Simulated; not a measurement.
# Quasi-harmonic free energies of HfS₂

HfS₂ (space group P3̄m1, No. 164). Phonons at six volumes (LDA) give the vibrational free energy that is added to the static energy. Triangles mark the minima; the curves are shifted so that they don't overlap.

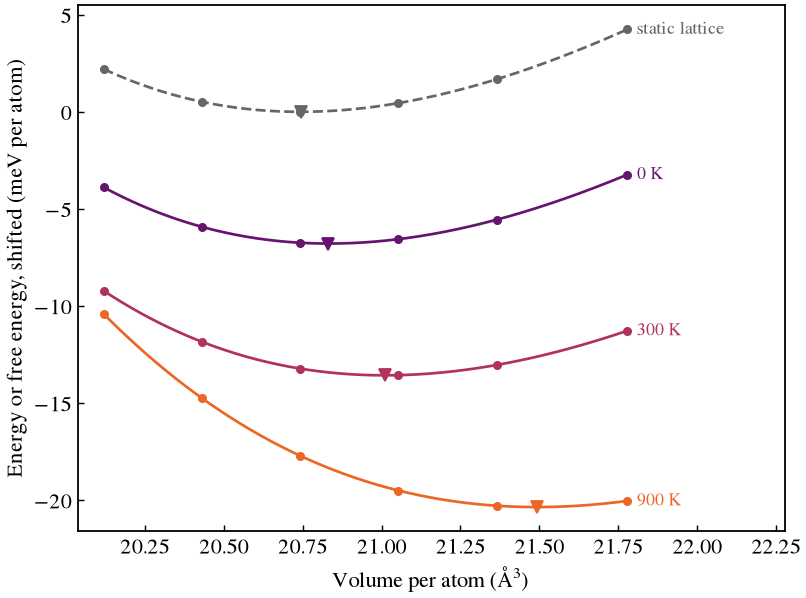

Zero-point vibrations alone move the best volume from 20.74 to 20.83 Å³ per atom, by 0.42 %. At 900 K the minimum lies at 21.49 Å³, 3.2 % above that at 0 K. Where phonons soften on expansion, a larger volume gains entropy, and with temperature that outweighs the elastic cost.

Values given without a source come from calculations.

Cost of the run (DFPT phonons, LDA, HfS2, 3 atoms, k-mesh 9×9×6, cutoff 420 eV, q-mesh 3×3×2): 24 s of wall time on 1 × NVIDIA GB200 (shared by up to 2 runs) with 18 threads of Arm Neoverse V2, shared host.
